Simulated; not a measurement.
# ZrBr (model structure): convergence and level of theory in optics

Aim: to see which settings the spectrum of ZrBr (model structure) depends on, and what each costs. The cell was made here by substitution or stacking, whether or not such a phase is known.

Program: an electronic-structure code. Level of theory: DFT, PBE, plane-wave PAW, default files, scalar-relativistic, independent-particle optical response without local fields. Results are calculated unless marked as measured.

### Step 1. Set-up

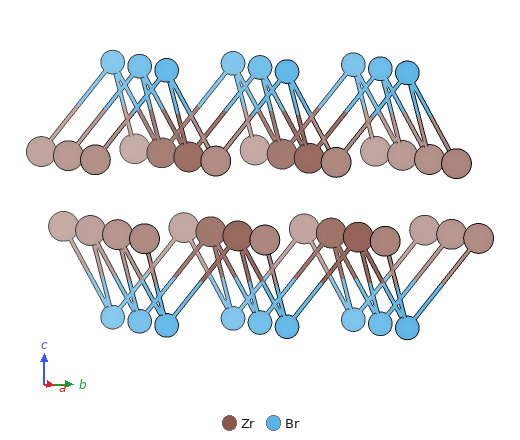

Start, viewed from the side, with the c axis up; zirconium brown, bromine blue. 2×2×1 cells are drawn. Some periodic images of atoms are drawn too.

The cell holds 4 atoms: 2 Zr and 2 Br. Cell: a = 3.609 Å, b = 3.609 Å, c = 38.384 Å, α = 90.0°, β = 90.0°, γ = 60.0°. All Cl replaced by Br in a single layer of ZrCl. Vacuum lies along c. The height across the vacuum is the one that the program set for its solve, not the one typed.

Coordinates:

```cif
data_structure
_symmetry_space_group_name_H-M 'P 1'
_symmetry_Int_Tables_number 1
_cell_length_a 3.6094
_cell_length_b 3.6094
_cell_length_c 38.3837
_cell_angle_alpha 90.000
_cell_angle_beta 90.000
_cell_angle_gamma 60.000
_cell_volume 433.07
loop_
_atom_site_label
_atom_site_type_symbol
_atom_site_fract_x
_atom_site_fract_y
_atom_site_fract_z
_atom_site_occupancy
Zr1 Zr 0.33333 0.33333 0.32688 1
Zr2 Zr 0.66667 0.66667 0.26944 1
Br3 Br 0.00000 0.00000 0.20317 1
Br4 Br 0.00000 0.00000 0.39315 1
```

### Step 2. Relaxation

Spectra hang on bond lengths, so the cell is first brought to its minimum.

This step: DFT, PBE, plane-wave PAW, default files, scalar-relativistic, relaxation.

input.yaml reads:

```yaml
crystal:
  lattice:
    - [3.6094296, 0.0, 0.0]
    - [1.8047148, 3.12585773, 0.0]
    - [0.0, 0.0, 22.888944]
  atoms:
    - { symbol: Zr, position: [0.33333333, 0.33333333, 0.54816426] }
    - { symbol: Zr, position: [0.66666667, 0.66666667, 0.45183574] }
    - { symbol: Br, position: [0.0, 0.0, 0.34071272] }
    - { symbol: Br, position: [0.0, 0.0, 0.65928728] }
  periodic: [true, true, false]
kpoints:
  mp_grid: { grid: [9, 9, 1] }
scf:
  occupations: { method: fermi_dirac, width: 0.05 }
hamiltonian:
  xc: pbe
  pseudopotentials: { kind: paw }
output:
  forces: true
  stress: true
relax:
  f_tol: 0.02
  max_steps: 50
  cell: {}
```

Launch:

```
$ dft run input.yaml --threads 4 --pin off --max-ram 8192MiB --backend cpu --events-out ev --progress --plain --runs-dir out
```

Numbers of over 12 decimals in the logs are rounded to 6 here.

The program printed:

```text
[...]
cell:  # Å, volume = 415.2367 Å³
    - [3.534348, 0, 0]
    - [1.767174, 3.060835, 0]
    - [0, 0, 38.383671]
  atoms:
    - { symbol: Zr, position: [0.333333, 0.333333, 0.328693] }
    - { symbol: Zr, position: [0.666667, 0.666667, 0.267627] }
    - { symbol: Br, position: [1.194755787525028e-17, 0, 0.218353] }
    - { symbol: Br, position: [-1.1947557875250282e-17, 0, 0.377967] }
[key lines of the parts left out:]
SCF converged after 7 iterations
Free energy (F): -13938.095832 eV
Fermi energy:    -3.556717 eV
P = ½ c Tr σ = -0.0002 N/m
```

Wall time 19 s (4 threads of Intel Xeon Platinum 8559C (Emerald Rapids), shared host); peak memory 0.83 GiB.

With the open boundary the program solves in a cell lengthened to 38.4 Å along the normal; volumes below are of that cell.

Step by step:

```
step  energy less that of the first step (eV)  largest force component (eV/Å)  volume (Å³)
   1                                   0.0000                          3.2860       433.07
   2                                  -1.4241                          1.5937       428.93
   3                                  -1.9394                          0.7121       422.71
   4                                  -2.1624                          0.6261       414.07
   5                                  -2.1834                          0.1474       416.34
   6                                  -2.1854                          0.0135       415.54
   7                                  -2.1855                          0.0013       415.24
  8*                                  -2.1851                          0.0013       415.24
```

Relaxation steps marked * repeat the geometry before them on a plane-wave basis chosen anew for their cell, so energy and pressure can jump there.

Forces are held to the 12 operations that the run works with; a distortion that breaks them can't arise in this run.

```
cell as run  before  after  change
      a (Å)   3.609  3.534  -2.1 %
      b (Å)   3.609  3.534  -2.1 %
```

The atoms that moved most (Å, along periodic axes as changes of fractional coordinates times the final cell, across vacuum about the mean position):

```
atom     dx     dy      dz  length
 Br3  0.000  0.000   0.583   0.583
 Br4  0.000  0.000  -0.583   0.583
 Zr2  0.000  0.000  -0.070   0.070
 Zr1  0.000  0.000   0.070   0.070
```

The relaxed structure:

```cif
data_structure
_symmetry_space_group_name_H-M 'P 1'
_symmetry_Int_Tables_number 1
_cell_length_a 3.5343
_cell_length_b 3.5343
_cell_length_c 38.3837
_cell_angle_alpha 90.000
_cell_angle_beta 90.000
_cell_angle_gamma 60.000
_cell_volume 415.24
loop_
_atom_site_label
_atom_site_type_symbol
_atom_site_fract_x
_atom_site_fract_y
_atom_site_fract_z
_atom_site_occupancy
Zr1 Zr 0.33333 0.33333 0.32869 1
Zr2 Zr 0.66667 0.66667 0.26763 1
Br3 Br 0.00000 0.00000 0.21835 1
Br4 Br 0.00000 0.00000 0.37797 1
```

The relaxation ends with a largest force component of 0.0013 eV/Å.

### Step 3. Spectrum

With the density converged, the vertical transitions are summed over the zone.

This step: DFT, PBE, plane-wave PAW, default files, scalar-relativistic, independent-particle optical response without local fields.

input.yaml reads:

```yaml
crystal:
  lattice:
    - [3.5343479109, 0.0, 0.0]
    - [1.7671739554, 3.0608350766, 0.0]
    - [0.0, 0.0, 21.13]
  atoms:
    - { symbol: Zr, position: [0.3333333333, 0.3333333333, 0.5554648282] }
    - { symbol: Zr, position: [0.6666666667, 0.6666666667, 0.4445351718] }
    - { symbol: Br, position: [0.0, 0.0, 0.3550269896] }
    - { symbol: Br, position: [0.0, 0.0, 0.6449730104] }
kpoints:
  mp_grid: { grid: [11, 11, 1] }
scf:
  occupations: { method: fermi_dirac, width: 0.05 }
hamiltonian:
  xc: pbe
  pseudopotentials: { kind: paw }
output:
  optics:
    e_range: [0, 15]
    de: 0.05
    sigma: 0.1
    drude_damping: 0.05
    nscf_kmesh: { grid: [21, 21, 1] }
    bands: { spectra_wanted_up_to: 15 }
```

The program printed:

```text
[...]
Crystal: 4 atoms, lattice volume = 228.586 Å³
Basis set: ecut = 420 eV, 4445 PW (Γ)
Bands: 23, of which v1, the nominal top of the filled ones, is band 19 counted from 1 (18 counted from 0)
[...]
k-points: 16 of 121
[...]
SCF 1 converged in 10 iterations: F = -13938.094943 eV  dr2 = 3.66e-13
[...]
SCF converged after 10 iterations
Free energy (F): -13938.094943 eV
[...]
Fermi energy:    2.528438 eV
[...]
(head of the table of spectra)
# intraband_term = drude
# n_periodic_directions = 2
# eps1_interband_at_0(xx yy zz xy xz yz) = 22.428565 22.428565 5.582435 -0.000000 0.000000 0.000000
# eps1_interband_at_0_completed(xx yy zz) = 22.440076 22.440076 5.592781
# k_sum = mesh_cells
# eps2_relative_error = 0.0005
# drude_weight_relative_error = 0.0100
# eps1_interband_at_0_relative_error = 0.0037
# f_sum_interband_n_eff(xx yy zz) = 33.039343 33.039343 33.247426
# f_sum_interband_n_eff_momentum_only(xx yy zz) = 31.281150 31.281150 31.428734
# fermi_ev = 2.540972
# fermi_mp_grid = 21 21 1
# fermi_mp_shift = 0 0 0
# occupation_method = fermi_dirac
# smearing_width_ev = 5e-2
# drude_damping_ev = 5e-2
# drude_plasma_energy_squared_ev2(xx yy zz xy xz yz) = 0.411063 0.411063 0.000000 0.000000 0.000000 0.000000
# drude_plasma_energy_ev(xx yy zz) = 0.641142 0.641142 0.000000
# f_sum_intraband_n_eff(xx yy zz) = 0.068146 0.068146 0.000000
# f_sum_n_eff(xx yy zz) = 33.107490 33.107490 33.247426 of n_electrons = 38.000000
```

The job ended after 44 s (4 threads; peak memory 2.2 GiB; 2.8 min of CPU time).

This step gave:

```
strongest absorbance peak                           : 2.709 eV
peak absorbance                                     : 26.14 %
bands summed                                        : 88
spectra valid up to                                 : 21.86 eV
program's estimate of the k-sum error in Im epsilon : 0.05 %
electrons in the f-sum                              : 33.11
```

The absorbance of the free sheet, E ∥ x or y has structure finer than the step of the table below, so its rows give means over 1 eV, whole bins alone (the curve runs from 0.3 to 15 eV). Peaks (eV: height): 2.7: 26.1, 4.4: 20.2, 5.2: 16.2, 6.0: 15.6, 8.9: 17.3, 10.3: 17.3, 11.6: 15.6.

The absorbance of the free sheet, E ∥ x or y by photon energy; means over each step:

```
photon energy (eV)  absorbance of the free sheet, E ∥ x or y (%)
                 1                                          3.98
                 2                                          7.75
                 3                                          12.5
                 4                                          9.98
                 5                                          14.7
                 6                                          12.1
                 7                                          10.7
                 8                                          10.7
                 9                                          14.5
                10                                          15.1
                11                                          14.3
                12                                          13.3
                13                                          13.6
                14                                          9.79
```

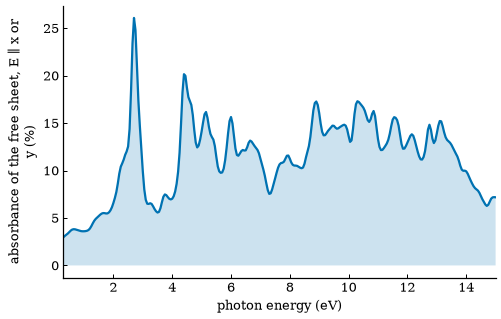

Absorbance of the free sheet, E ∥ x or y against photon energy.

### Step 4. Functional PBEsol

Another local or semilocal functional on the same cell shows how much of the result is the choice of functional.

This step: DFT, PBEsol, plane-wave PAW, default files, scalar-relativistic, independent-particle optical response without local fields.

Changes to input.yaml since step 3:

```diff
@@ -15,3 +15,3 @@
 hamiltonian:
-  xc: pbe
+  xc: pbesol
   pseudopotentials: { kind: paw }
```

The program printed:

```text
[...]
Crystal: 4 atoms, lattice volume = 228.586 Å³
Basis set: ecut = 420 eV, 4445 PW (Γ)
Bands: 23, of which v1, the nominal top of the filled ones, is band 19 counted from 1 (18 counted from 0)
[...]
k-points: 16 of 121
[...]
SCF 1 converged in 10 iterations: F = -13734.349882 eV  dr2 = 1.33e-12
[...]
SCF converged after 10 iterations
Free energy (F): -13734.349882 eV
[...]
Fermi energy:    2.435675 eV
[...]
(head of the table of spectra)
# intraband_term = drude
# n_periodic_directions = 2
[...]
# eps1_interband_at_0_completed(xx yy zz) = 21.844757 21.844757 5.626327
# k_sum = mesh_cells
# eps2_relative_error = 0.0005
# drude_weight_relative_error = 0.0100
# eps1_interband_at_0_relative_error = 0.0037
# f_sum_interband_n_eff(xx yy zz) = 33.040455 33.040455 33.262429
# f_sum_interband_n_eff_momentum_only(xx yy zz) = 31.303417 31.303417 31.471009
# fermi_ev = 2.449393
# fermi_mp_grid = 21 21 1
# fermi_mp_shift = 0 0 0
# occupation_method = fermi_dirac
# smearing_width_ev = 5e-2
# drude_damping_ev = 5e-2
[...]
# drude_plasma_energy_ev(xx yy zz) = 0.679250 0.679250 0.000000
# f_sum_intraband_n_eff(xx yy zz) = 0.076488 0.076488 0.000000
# f_sum_n_eff(xx yy zz) = 33.116943 33.116943 33.262429 of n_electrons = 38.000000
```

Wall time 43 s (4 threads); peak memory 2.1 GiB.

Numbers from this step:

- strongest absorbance peak: 2.699 eV
- peak absorbance: 26.04 %
- spectra valid up to: 21.92 eV
- electrons in the f-sum: 33.12

The absorbance of the free sheet has structure finer than the step of the table below, so its rows give means over 0.5 eV, whole bins alone (the curve runs from 0.3 to 15 eV). Peaks (eV: height): base run 2.70: 26.1, 4.40: 20.2, 5.15: 16.2, 6.00: 15.6, 8.90: 17.3, 10.30: 17.3, 11.55: 15.6; functional PBEsol 2.70: 26.0, 4.40: 20.4, 5.10: 16.5, 6.00: 15.3, 8.85: 18.2, 10.25: 16.5, 11.50: 16.5.

The runs together. Absorbance of the free sheet against photon energy; means over each step:

```
photon energy (eV)  base run (%)  functional PBEsol (%)
               1.0          3.70                   3.75
               1.5          5.10                   5.19
               2.0          7.07                   7.20
               2.5          15.8                   16.0
               3.0          11.9                   11.7
               3.5          6.25                   6.29
               4.0          7.88                   8.14
               4.5          17.3                   17.6
               5.0          14.3                   14.5
               5.5          11.7                   11.8
               6.0          13.2                   13.3
               6.5          12.4                   12.8
               7.0          11.0                   11.2
               7.5          9.18                   9.41
               8.0          11.0                   11.2
               8.5          11.4                   12.0
               9.0          15.5                   15.3
               9.5          14.5                   14.5
              10.0          14.5                   15.1
              10.5          16.4                   15.7
              11.0          13.9                   13.7
              11.5          14.4                   14.6
              12.0          13.1                   12.9
              12.5          12.3                   12.3
              13.0          14.2                   13.7
              13.5          12.6                   12.2
              14.0          9.68                   9.37
              14.5          7.28                   7.21
```

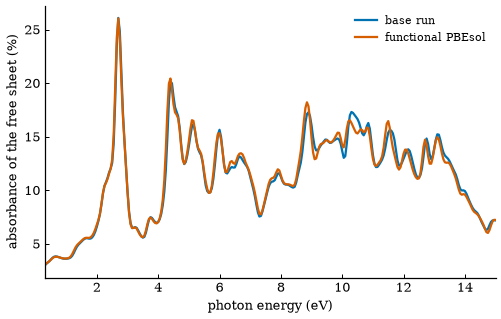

Absorbance of the free sheet, plotted against photon energy.

The strongest peak goes from 2.71 to 2.70 eV, at about the same cost.

### Step 5. Biaxial strain, x +4.0 %, y +4.0 %

Deforming the cell changes overlaps and with them gaps and oscillator strengths.

This step: DFT, PBE, plane-wave PAW, default files, scalar-relativistic, independent-particle optical response without local fields.

Changes to input.yaml since step 4:

```diff
@@ -2,4 +2,4 @@
   lattice:
-    - [3.5343479109, 0.0, 0.0]
-    - [1.7671739554, 3.0608350766, 0.0]
+    - [3.6757218273, 0.0, 0.0]
+    - [1.8378609137, 3.1832684797, 0.0]
     - [0.0, 0.0, 21.13]
@@ -15,3 +15,3 @@
 hamiltonian:
-  xc: pbesol
+  xc: pbe
   pseudopotentials: { kind: paw }
```

The program printed:

```text
[...]
Crystal: 4 atoms, lattice volume = 247.238 Å³
Basis set: ecut = 420 eV, 4811 PW (Γ)
Bands: 23, of which v1, the nominal top of the filled ones, is band 19 counted from 1 (18 counted from 0)
[...]
k-points: 16 of 121
[...]
SCF 1 converged in 10 iterations: F = -13937.944351 eV  dr2 = 1.12e-12
[...]
SCF converged after 10 iterations
Free energy (F): -13937.944351 eV
[...]
Fermi energy:    1.930663 eV
[...]
(head of the table of spectra)
# intraband_term = drude
# n_periodic_directions = 2
[...]
# eps1_interband_at_0_completed(xx yy zz) = 24.893406 24.893406 5.429394
# k_sum = mesh_cells
# eps2_relative_error = 0.0004
# drude_weight_relative_error = 0.0063
# eps1_interband_at_0_relative_error = 0.0037
# f_sum_interband_n_eff(xx yy zz) = 32.993677 32.993677 33.167663
# f_sum_interband_n_eff_momentum_only(xx yy zz) = 31.207396 31.207396 31.340901
# fermi_ev = 1.936475
# fermi_mp_grid = 21 21 1
# fermi_mp_shift = 0 0 0
# occupation_method = fermi_dirac
# smearing_width_ev = 5e-2
# drude_damping_ev = 5e-2
[...]
# drude_plasma_energy_ev(xx yy zz) = 0.512253 0.512253 0.000000
# f_sum_intraband_n_eff(xx yy zz) = 0.047051 0.047051 0.000000
# f_sum_n_eff(xx yy zz) = 33.040728 33.040728 33.167663 of n_electrons = 38.000000
```

Elapsed: 48 s, on 4 threads; peak memory 2.3 GiB.

Read-outs, printed or worked out from the files:

| Item | Value |
| --- | --- |
| strongest absorbance peak | 2.443 eV |
| peak absorbance | 24.19 % |
| bands summed | 92 |
| spectra valid up to | 21.67 eV |
| program's estimate of the k-sum error in Im epsilon | 0.04 % |
| electrons in the f-sum | 33.04 |

The atoms keep their fractional positions in the strained cell; they aren't relaxed.

The absorbance of the free sheet has structure finer than the step of the table below, so its rows give means over 1 eV, whole bins alone (the curve runs from 0.3 to 15 eV). Peaks (eV: height): base run 2.7: 26.1, 4.4: 20.2, 5.2: 16.2, 6.0: 15.6, 8.9: 17.3, 10.3: 17.3, 11.6: 15.6; biaxial strain, x +4.0 %, y +4.0 % 2.5: 24.2, 4.7: 18.4, 5.7: 13.5, 10.1: 15.4, 11.4: 14.1, 12.3: 14.9, 12.9: 15.4.

The runs together. Table of absorbance of the free sheet by photon energy; means over each step:

```
photon energy (eV)  base run (%)  biaxial strain, x +4.0 %, y +4.0 % (%)
                 1          3.98                                    4.03
                 2          7.75                                    10.9
                 3          12.5                                    7.71
                 4          9.98                                    9.61
                 5          14.7                                    14.6
                 6          12.1                                    11.3
                 7          10.7                                    9.68
                 8          10.7                                    10.6
                 9          14.5                                    13.5
                10          15.1                                    13.5
                11          14.3                                    12.1
                12          13.3                                    12.6
                13          13.6                                    12.8
                14          9.79                                    7.35
```

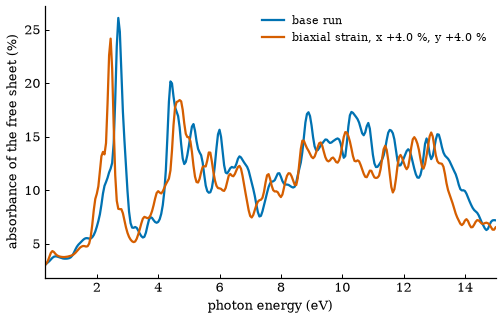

Absorbance of the free sheet, plotted against photon energy.

The strongest peak goes from 2.71 to 2.44 eV, at about the same cost.

### Step 6. A changed input

In this try the input is made faulty on purpose, to show what that does.

Changes to input.yaml since step 5:

```diff
@@ -2,4 +2,4 @@
   lattice:
-    - [3.6757218273, 0.0, 0.0]
-    - [1.8378609137, 3.1832684797, 0.0]
+    - [3.5343479109, 0.0, 0.0]
+    - [1.7671739554, 3.0608350766, 0.0]
     - [0.0, 0.0, 21.13]
@@ -14,2 +14,3 @@
   occupations: { method: fermi_dirac, width: 0.05 }
+  max_iter: 60
 hamiltonian:
@@ -23,3 +24,4 @@
     drude_damping: 0.05
-    nscf_kmesh: { grid: [21, 21, 1] }
+    nscf_kmesh: { grid: [1, 1, 1] }
     bands: { spectra_wanted_up_to: 15 }
+    kdotp_interpolation: "off"
```

The program printed:

```text
[...]
Crystal: 4 atoms, lattice volume = 228.586 Å³
Basis set: ecut = 420 eV, 4445 PW (Γ)
Bands: 23, of which v1, the nominal top of the filled ones, is band 19 counted from 1 (18 counted from 0)
Symmetry: 12 space group operations
[...]
k-points: 16 of 121
[...]
SCF iter   1: F=—  HF=-13938.090151 eV  |F-HF|=—  |Δ(HF+E_count)|=         —  Δρ=2.25e-3  dr2=3.05e-2  ethr=1.77e-3  ⟨swp⟩=7.0  Hψ=1970  notcnv=0
[...]
SCF iter  10: F=-13938.094943 eV  HF=-13938.094943 eV  |F-HF|=1.27e-11  |Δ(HF+E_count)|=  2.55e-11  Δρ=1.47e-8  dr2=3.66e-13  ethr=1.00e-12  ⟨swp⟩=3.2  Hψ=881  notcnv=0
SCF 1 converged in 10 iterations: F = -13938.094943 eV  dr2 = 3.66e-13
[...]
NSCF: frozen V_eff on 1 k-points
WARN: output.optics: on 3 of the rows wanted, those up to 15.000 eV, the interband eps1 + i eps2 is not bounded in the bands left out, and is left empty along some axis. In full: what the bands over the 88 summed would add to the interband eps1 and eps2 is held between a lower and an upper bound (12 Lanczos steps). eps1_interband and eps2_interband are given on every row as the summed bands alone make them. Along an axis, on a row where the two bounds hold the interband eps1 + i eps2 to 0.5 % of its modulus, its cells (eps1_interband_completed, eps2_interband_completed) are given (a cell that is left empty reads nan in the table and null in the record). [rest of the remark cut]
SCF converged after 10 iterations
Free energy (F): -13938.094943 eV
[...]
Internal energy: -13938.089022 eV  (E = F + TS)
E sigma→0 (E₀):  -13938.091983 eV
Entropy (-TS):   -0.005921 eV (-1.480 meV/atom)
Fermi energy:    2.528438 eV
[...]
--- Band table (eV; the first three rows and the last of 16) ---
  k-point 0: bands = [... 15 lower, -1.0156, 0.0802, 0.7152, 2.6473, 2.6473, 3.1911, 3.2159, 3.2159]
  k-point 1: bands = [... 15 lower, -1.0732, 0.2011, 0.7569, 2.4074, 2.6711, 3.1814, 3.2927, 3.3303]
  k-point 2: bands = [... 15 lower, -1.2344, 0.3321, 0.8304, 1.9657, 2.8102, 3.1160, 3.4353, 3.6354]
  k-point 15: bands = [... 15 lower, -2.6077, 0.6853, 1.3504, 1.4044, 3.4166, 3.6208, 4.3627, 4.6580]
```

It took 2.3 s on 4 threads; peak memory 0.59 GiB; 7 s of CPU time.

The run finished. A setting was moved off its sound value on purpose, so it serves as a test and not as the result.

The fault put into the input: one k-point with the interpolation off (output.optics.kdotp_interpolation = "off" and output.optics.nscf_kmesh.grid = [1, 1, 1]).

The cure is to go back to the base run's input.

(Continued in part 2 of 2.)

[Logs are printed without paths, hosts, clocks, repeated set-up lines and the standing remarks that a program may print on its own settings, such as how far it seeks lower states.]

[Hosts, paths, dates, database ids (printed as entryN), source tags and the programs' standing remarks are cut or masked in the printed files.]
